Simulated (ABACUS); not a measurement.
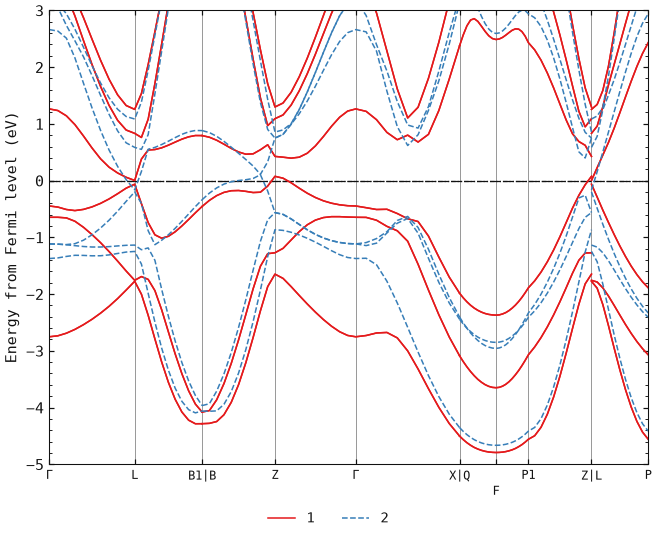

Band structures of Bi, space group R-3m (No. 166), 2 atoms in the primitive cell (a = 4.535 Å, c = 11.814 Å (hexagonal axes)), by two methods on the same cell. Each is counted from its own Fermi level.

Which curve is which? The methods: PBE, PBE+SOC.

Answer. 1 is PBE+SOC; 2 is PBE. PBE+SOC gives a metal and PBE gives a metal. Spin-orbit coupling splits levels that are degenerate without it.

Settings. PBE+SOC: PseudoDojo NC FR 0.4 PBE stringent, DZP LCAO (the cutoffs set its grid) basis, spin-orbit coupling, no magnetisation, Fermi-Dirac smearing of 0.05 eV (ABACUS 3.10.1). PBE: SG15 ONCV 1.2 PBE, DZP LCAO (the cutoffs set its grid) basis, no spin polarisation, no spin-orbit coupling, Fermi-Dirac smearing of 0.05 eV (ABACUS).

In reduced coordinates of the cell that was run, L is (0.5, 0, 0), B1 is (0.5, 0.24, −0.24), B is (0.76, 0.5, 0.24), Z is (0.5, 0.5, 0.5), X is (0.37, 0, −0.37), Q is (0.63, 0.37, 0), F is (0.5, 0.5, 0), P1 is (0.63, 0.63, 0.24) and P is (0.76, 0.37, 0.37). The atomic orbitals were generated for these runs and aren't a published set. The density is read from an earlier self-consistent run, whose mesh may be coarse. The basis of atomic orbitals isn't converged, which shifts gaps and empty levels.

Time and hardware: of two timed runs behind this (inputs of 2 atoms), the shorter took 0.79 s of wall time and the longer 1.6 s, on 4 MPI ranks of Intel Xeon 6975P-C (Granite Rapids) or Intel Xeon Platinum 8488C (Sapphire Rapids). Launch command: `OMP_NUM_THREADS=1 mpirun -np 4 abacus > log`. The hosts were shared with other jobs, which can slow a run.
